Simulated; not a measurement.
**Single-point calculation, with input and output: Ga32As15P16Cl (charge +1) (part 1 of 3)**

The run: single-point calculation of Ga32As15P16Cl (defect cell, 64 atoms in the cell, total charge +1). Method and program: DFT PBE, scalar-relativistic, plane waves, PAW, spin-polarised.

The structure derives from a Materials Project entry.

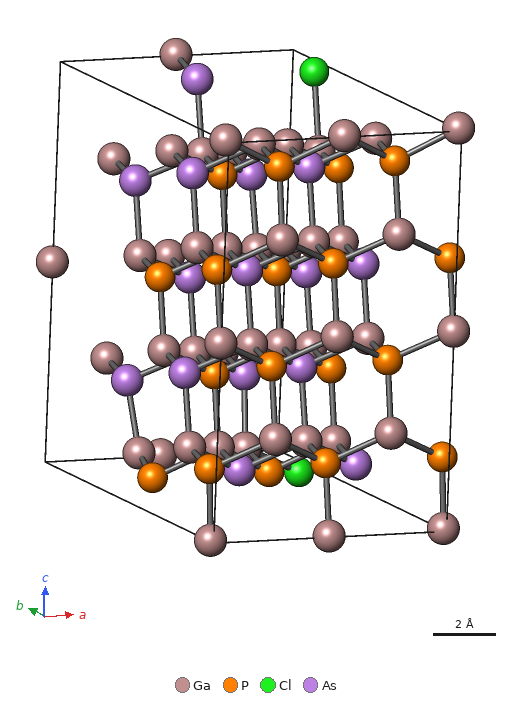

The input geometry (ball-and-stick view of the cell of the calculation, seen slightly off an axis). An atom can appear more than once, as a periodic image.

### Key numbers

```json
{"quantity": "outcome", "value": "converged"}
{"quantity": "electrons treated", "value": "727"}
{"quantity": "free energy", "value": "−207098.9536 eV"}
{"quantity": "Fermi energy", "value": "8.479 eV"}
{"quantity": "gap on the k-point mesh", "value": "none (metallic)"}
{"quantity": "net moment of the cell", "value": "0.00 μB"}
{"quantity": "integrated absolute moment", "value": "0.00 μB"}
{"quantity": "largest force (length of the vector)", "value": "0.284 eV/Å"}
{"quantity": "hardware", "value": "8 threads of Arm Neoverse N1, 98 GiB of memory available, shared host"}
{"quantity": "wall time", "value": "5.4 min (CPU time 42 min)"}
{"quantity": "peak memory", "value": "9.2 GiB"}
```

Warnings of the run: some starting moments were not kept. The cell is charged and computed with a neutralising background, so its energy and pressure depend on the cell and aren't those of a real crystal. The k-point mesh is coarse for a cell of this size, so the results may not be converged.

### The input
```yaml
crystal:
  lattice:
    - [-7.860437, 1.0e-06, 1.0e-06]
    - [1.965109, 1.134556, -12.83453]
    - [1.0e-06, -13.614677, 0.0]
  atoms:
    - { symbol: Ga, position: [0.6229983595, 0.5026639345, 0.8748529704] }
    - { symbol: Ga, position: [0.1259475915, 0.501885077, 0.8748643277] }
    - { symbol: Ga, position: [0.375497451, 0.5025626739, 0.6238052889] }
    - { symbol: Ga, position: [0.2499411356, 0.0060441718, 0.7489180564] }
    - { symbol: Ga, position: [0.8762380443, 0.5044122286, 0.6250971842] }
    - { symbol: Ga, position: [0.7507855491, 0.0049448255, 0.7486447976] }
    - { symbol: Ga, position: [0.126560613, 0.5038111611, 0.3755260147] }
    - { symbol: Ga, position: [0.0005359839, 0.0036665387, 0.4992861304] }
    - { symbol: Ga, position: [0.6249106888, 0.5036703133, 0.3758132349] }
    - { symbol: Ga, position: [0.5008574909, 0.0044858957, 0.5002869695] }
    - { symbol: Ga, position: [0.8753573721, 0.5031697393, 0.1265268653] }
    - { symbol: Ga, position: [0.7495120781, 0.0061434479, 0.2513968178] }
    - { symbol: Ga, position: [0.3766988452, 0.504844702, 0.1264220434] }
    - { symbol: Ga, position: [0.2521032919, 0.0048070929, 0.251198667] }
    - { symbol: Ga, position: [0.5002421895, 0.0061204509, 0.0022007697] }
    - { symbol: Ga, position: [0.0049944367, 0.0258386736, 0.0019327373], spin: 0.2 }
    - { symbol: Ga, position: [0.811873174, 0.2456048512, 0.9377318413] }
    - { symbol: Ga, position: [0.3123044101, 0.2464666496, 0.9382022636] }
    - { symbol: Ga, position: [0.5616734291, 0.2456189832, 0.6868446848] }
    - { symbol: Ga, position: [0.4341469606, 0.7417052817, 0.8100696299] }
    - { symbol: Ga, position: [0.0613395509, 0.2453755741, 0.6868380131] }
    - { symbol: Ga, position: [0.9355274729, 0.7412514999, 0.8007434881], spin: 0.2 }
    - { symbol: Ga, position: [0.3115628079, 0.2448046152, 0.437318298] }
    - { symbol: Ga, position: [0.1863472069, 0.7452570145, 0.5619686462] }
    - { symbol: Ga, position: [0.8116796128, 0.2461182293, 0.4379088731] }
    - { symbol: Ga, position: [0.6876863274, 0.7449875651, 0.5624883719] }
    - { symbol: Ga, position: [0.0630646346, 0.2464566252, 0.1880363853] }
    - { symbol: Ga, position: [0.9354771813, 0.7432816232, 0.3132063965] }
    - { symbol: Ga, position: [0.5622979396, 0.24636573, 0.1882104955] }
    - { symbol: Ga, position: [0.437570636, 0.7464671306, 0.3130687589] }
    - { symbol: Ga, position: [0.6686802207, 0.7424105757, 0.0677789509], spin: 0.2 }
    - { symbol: Ga, position: [0.209846137, 0.7396258594, 0.0694321725], spin: 0.2 }
    - { symbol: P, position: [0.7618957115, 0.0613093327, 0.9201842324] }
    - { symbol: P, position: [0.2665229961, 0.0618799571, 0.9206149586] }
    - { symbol: P, position: [0.5148552934, 0.0621760966, 0.6711035411] }
    - { symbol: P, position: [0.3888586212, 0.5596399615, 0.7954637636] }
    - { symbol: P, position: [0.0145874526, 0.0619554371, 0.6704461044] }
    - { symbol: P, position: [0.888999325, 0.5601759209, 0.7979678107] }
    - { symbol: P, position: [0.2655162309, 0.0615416735, 0.4219142405] }
    - { symbol: P, position: [0.140425876, 0.5620192592, 0.5467813644] }
    - { symbol: P, position: [0.7651214131, 0.0625854006, 0.42218333] }
    - { symbol: P, position: [0.6408656036, 0.5619016961, 0.5470799035] }
    - { symbol: P, position: [0.0152034963, 0.0617725742, 0.1729492986] }
    - { symbol: P, position: [0.8899483298, 0.5607285968, 0.2971243508] }
    - { symbol: P, position: [0.5152168165, 0.0628526382, 0.1723678588] }
    - { symbol: P, position: [0.3908293064, 0.5630693958, 0.2968818501] }
    - { symbol: P, position: [0.6410489292, 0.5611073423, 0.0457959336] }
    - { symbol: P, position: [0.1396774239, 0.5597664394, 0.0461225491] }
    - { symbol: Cl, position: [0.9567177557, 0.8144404813, 0.9839362984], spin: 0.2 }
    - { symbol: As, position: [0.4544283735, 0.8146080496, 0.9806586405] }
    - { symbol: As, position: [0.70102737, 0.8135549009, 0.7350783909] }
    - { symbol: As, position: [0.5787148213, 0.3117081857, 0.859018285] }
    - { symbol: As, position: [0.2049883025, 0.8144801108, 0.7346114317] }
    - { symbol: As, position: [0.078070978, 0.3110374508, 0.8591203436] }
    - { symbol: As, position: [0.454154026, 0.8130979387, 0.4857676609] }
    - { symbol: As, position: [0.328018846, 0.3117872272, 0.6090223946] }
    - { symbol: As, position: [0.9534153722, 0.812610736, 0.4844782613] }
    - { symbol: As, position: [0.8286274093, 0.3133681029, 0.6098344209] }
    - { symbol: As, position: [0.2019212913, 0.8134782691, 0.2358654763] }
    - { symbol: As, position: [0.078473288, 0.3125444031, 0.3599816951] }
    - { symbol: As, position: [0.7059461986, 0.8149043687, 0.2356692082] }
    - { symbol: As, position: [0.5782289301, 0.3126753214, 0.3599288706] }
    - { symbol: As, position: [0.828892789, 0.3120335821, 0.1094325601] }
    - { symbol: As, position: [0.3293931363, 0.3131845012, 0.1098207429] }
magnetization:
  spin_polarized: true
total_charge: 1
basis:
  ecutwfc: 420
  fft_grid_basis: typed
kpoints:
  mp_grid: { grid: [2, 1, 1] }
hamiltonian:
  xc: pbe
  pseudopotentials: { kind: paw }
scf:
  occupations: { method: gaussian, width: 0.05 }
output:
  forces: true
  stress: false
  eigenvalues: true
  bader: true
  write_density: true
  volumetric_format: npy
  populations: true
```

Launch command:
```bash
dft run input.yaml --threads 8 --pin off --max-ram 16384MiB --backend cpu --events-out ev --progress --plain --runs-dir out
```

### What the program printed
```
Engine: dft, aarch64-unknown-linux-gnu
Pseudopotentials: kind: paw
Pseudopotential: Ga, paw, valence charge 13, recommended cutoff 420 eV (normal), Ga.paw
Pseudopotential: P, paw, valence charge 5, recommended cutoff 420 eV (normal), P.paw
Pseudopotential: Cl, paw, valence charge 7, recommended cutoff 420 eV (normal), Cl.paw
Pseudopotential: As, paw, valence charge 15, recommended cutoff 420 eV (normal), As.paw
Functional definition: PBE
  parameter kappa = 0.804
  parameter beta = 0.06672455060314922
  exchange = pbe_x(kappa = kappa, mu = beta*pi^2/3)
  correlation = pbe_c(beta = beta)
Crystal: 64 atoms, lattice volume = 1373.517 Å³
Basis set: ecut = 420 eV, 26857 PW (Γ), exchange–correlation on 108×180×192 points (8 copies of the dense FFT grid, shifted against one another)
Bands: 437, of which v1, the nominal top of the filled ones, is band 364 counted from 1 (363 counted from 0)
Symmetry: 1 space group operations
Space group: P1 (ITA 1), of the structure as read, at distance tolerance 1.1e-4 Å
Magnetic group: BNS 1.1 (UNI 1), of the structure as read, at distance tolerance 1.1e-4 Å
k-points: 2
Non-local potential: Ga, projectors of the file, l = 0: 2, l = 1: 2, l = 2: 3, l = 3: 1
Non-local potential: P, projectors of the file, l = 0: 2, l = 1: 2, l = 2: 2
Non-local potential: Cl, projectors of the file, l = 0: 2, l = 1: 2, l = 2: 2
Non-local potential: As, projectors of the file, l = 0: 2, l = 1: 2, l = 2: 3, l = 3: 1
PAW form: soft (Blöchl's): semilocal exchange-correlation on the pseudo side does not see the compensation charge
PAW one-centre angular grid: Ga, 590 points (default); XC on 64 Gauss nodes
PAW one-centre angular grid: P, 110 points (default); XC on 64 Gauss nodes
PAW one-centre angular grid: Cl, 110 points (default); XC on 64 Gauss nodes
PAW one-centre angular grid: As, 590 points (default); XC on 64 Gauss nodes
Initial density: superposition of atomic densities (chi_scale 0.1, normalization cell, long waves kept (reshape's long-wave potential 0.60 eV rms))
Starting moments: Σ|m| = 1 μB on 5 of 64 sites
Initial wavefunctions: pseudopotential atomic-orbital guess
Functional: x = pbe(κ = 0.804, μ = 0.2195149727645171), c = pbe(β = 0.06672455060314922)
SCF iter   1: F=—  HF=-207115.275690 eV  |F-HF|=—  |Δ(HF+E_count)|=         —  Δρ=2.57e-2 (↑2.51e-2 ↓2.57e-2)  dr2=9.95e1  dr2_m=3.22e-1  M=0.304 μB ∫|m|=0.369 μB  β_m=0.30  ethr=3.10e-3  ⟨swp⟩=7.8  Hψ=7683  notcnv=0
preconditioner: auto → Resta (q_TF=auto, 2.454 Å⁻¹)  ε∞=4.0  [insulator: Δε(μ)=0.066 eV  Ē_g=13.794 eV  σ=0.050 eV  W_gap=0.55  n_scr=332 (ndim 8)  ℏωp=24.1 eV  f_vac=0.000  D(μ)=18.99/eV (n_scr^D=84)  ε∞_Penn≈4.0]
spin=Collinear: Resta preconditioning applied to the charge; magnetization (m = ρ↑ − ρ↓) channel mixes plain (no charge-response kernel on spin).
SCF iter   2: F=—  HF=-207103.327882 eV  |F-HF|=—  |Δ(HF+E_count)|=    1.19e1  Δρ=1.66e-2 (↑1.61e-2 ↓1.66e-2)  dr2=1.99e1  dr2_m=1.70e-1  M=0.001 μB ∫|m|=0.080 μB  β_m=0.30  ethr=3.10e-3  ⟨swp⟩=3.0  Hψ=3167  notcnv=0  defer=258
SCF iter   3: F=—  HF=-207099.754600 eV  |F-HF|=—  |Δ(HF+E_count)|=    3.57e0  Δρ=9.76e-3 (↑9.33e-3 ↓9.76e-3)  dr2=4.89e0  dr2_m=8.53e-2  M=0.020 μB ∫|m|=0.083 μB  β_m=0.30  ethr=2.73e-3  ⟨swp⟩=4.0  Hψ=2196  notcnv=0  defer=262
SCF iter   4: F=—  HF=-207098.942062 eV  |F-HF|=—  |Δ(HF+E_count)|=   8.13e-1  Δρ=3.60e-3 (↑3.60e-3 ↓3.59e-3)  dr2=9.03e-1  dr2_m=4.26e-2  M=0.000 μB ∫|m|=0.052 μB  β_m=0.30  ethr=6.73e-4  ⟨swp⟩=8.5  Hψ=2639  notcnv=0  defer=264
SCF iter   5: F=—  HF=-207098.895704 eV  |F-HF|=—  |Δ(HF+E_count)|=   4.64e-2  Δρ=1.93e-3 (↑1.93e-3 ↓1.69e-3)  dr2=1.20e-1  dr2_m=2.13e-2  M=0.002 μB ∫|m|=0.036 μB  β_m=0.30  ethr=1.24e-4  ⟨swp⟩=5.2  Hψ=3247  notcnv=0  defer=263
SCF iter   6: F=—  HF=-207098.921801 eV  |F-HF|=—  |Δ(HF+E_count)|=   2.61e-2  Δρ=1.17e-3 (↑1.17e-3 ↓1.14e-3)  dr2=3.26e-2  dr2_m=1.06e-2  M=0.001 μB ∫|m|=0.027 μB  β_m=0.30  ethr=1.65e-5  ⟨swp⟩=2.2  Hψ=1912  notcnv=0  defer=262
SCF iter   7: F=—  HF=-207098.944262 eV  |F-HF|=—  |Δ(HF+E_count)|=   2.25e-2  Δρ=7.69e-4 (↑7.24e-4 ↓7.69e-4)  dr2=6.98e-3  dr2_m=5.33e-3  M=0.001 μB ∫|m|=0.021 μB  β_m=0.30  ethr=4.49e-6  ⟨swp⟩=2.0  Hψ=2158  notcnv=0  defer=262
Mixer restart at iter 7: flushing history
spin-set hold released at iteration 7 (site moments contracting): the magnetisation degrees of freedom join the quasi-Newton model from the next iteration; the mixer history was flushed
SCF iter   8: F=—  HF=-207098.946924 eV  |F-HF|=—  |Δ(HF+E_count)|=   2.66e-3  Δρ=5.42e-4 (↑5.34e-4 ↓5.42e-4)  dr2=3.78e-3  dr2_m=2.67e-3  M=0.001 μB ∫|m|=0.016 μB  β_m=0.65  ethr=9.60e-7  ⟨swp⟩=2.0  Hψ=1729  notcnv=0  defer=262
SCF iter   9: F=—  HF=-207098.952769 eV  |F-HF|=—  |Δ(HF+E_count)|=   5.85e-3  Δρ=7.15e-5 (↑6.90e-5 ↓7.15e-5)  dr2=4.45e-4  dr2_m=2.91e-6  M=0.000 μB ∫|m|=0.003 μB  β_m=0.66  ethr=5.20e-7  ⟨swp⟩=2.2  Hψ=2643  notcnv=0  defer=262
SCF iter  10: F=—  HF=-207098.953195 eV  |F-HF|=—  |Δ(HF+E_count)|=   4.26e-4  Δρ=4.37e-5 (↑3.67e-5 ↓4.37e-5)  dr2=1.17e-4  dr2_m=2.36e-6  M=-0.000 μB ∫|m|=0.001 μB  β_m=0.78  ethr=6.12e-8  ⟨swp⟩=2.5  Hψ=2944  notcnv=0  defer=262
SCF iter  11: F=—  HF=-207098.953399 eV  |F-HF|=—  |Δ(HF+E_count)|=   2.04e-4  Δρ=1.77e-5 (↑1.77e-5 ↓1.48e-5)  dr2=2.94e-5  dr2_m=2.75e-7  M=-0.000 μB ∫|m|=0.000 μB  β_m=0.80  ethr=1.61e-8  ⟨swp⟩=2.5  Hψ=2647  notcnv=0  defer=262
SCF iter  12: F=—  HF=-207098.953586 eV  |F-HF|=—  |Δ(HF+E_count)|=   1.87e-4  Δρ=3.58e-6 (↑3.58e-6 ↓3.30e-6)  dr2=9.43e-7  dr2_m=1.07e-8  M=-0.000 μB ∫|m|=0.000 μB  β_m=0.78  ethr=4.04e-9  ⟨swp⟩=2.0  Hψ=3211  notcnv=0  defer=262
SCF iter  13: F=—  HF=-207098.953586 eV  |F-HF|=—  |Δ(HF+E_count)|=   2.44e-8  Δρ=1.41e-6 (↑1.30e-6 ↓1.41e-6)  dr2=9.73e-8  dr2_m=3.27e-9  M=-0.000 μB ∫|m|=0.000 μB  β_m=0.77  ethr=1.38e-11  ⟨swp⟩=13.5  Hψ=11641  notcnv=0
SCF iter  14: F=-207098.953586 eV  HF=-207098.953586 eV  |F-HF|=1.21e-8  |Δ(HF+E_count)|=   8.44e-9  Δρ=6.66e-7 (↑6.66e-7 ↓6.56e-7)  dr2=2.43e-8  dr2_m=2.64e-10  M=-0.000 μB ∫|m|=0.000 μB  ethr=1.34e-11  ⟨swp⟩=4.0  Hψ=5969  notcnv=0
SCF 1 converged in 14 iterations: F = -207098.953586 eV  dr2 = 2.43e-8
  greatest PAW one-centre occupation: 0.999 electrons in one spin orbital (limit 2), on the As atom at site 49 (counted from 0), in its partial waves of l = 2
```

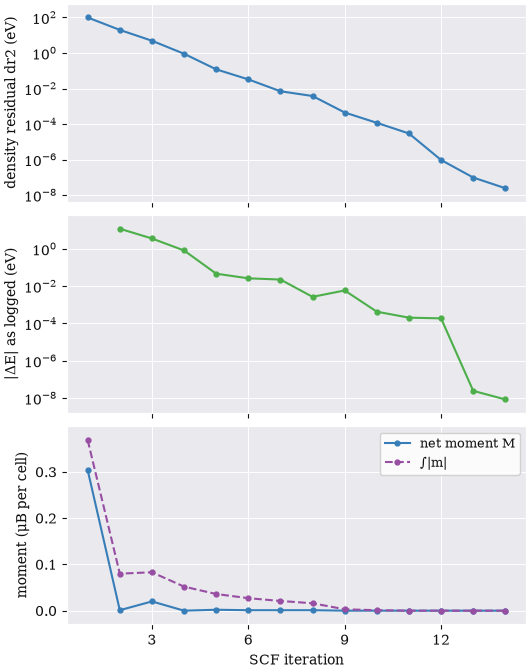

Convergence of the self-consistent field: density residual dr2, size of the energy change and magnetic moment against the SCF iteration. The residual falls at every step. The net moment goes from 0.3 to 0.0 μB per cell, and ∫|m| falls to zero.
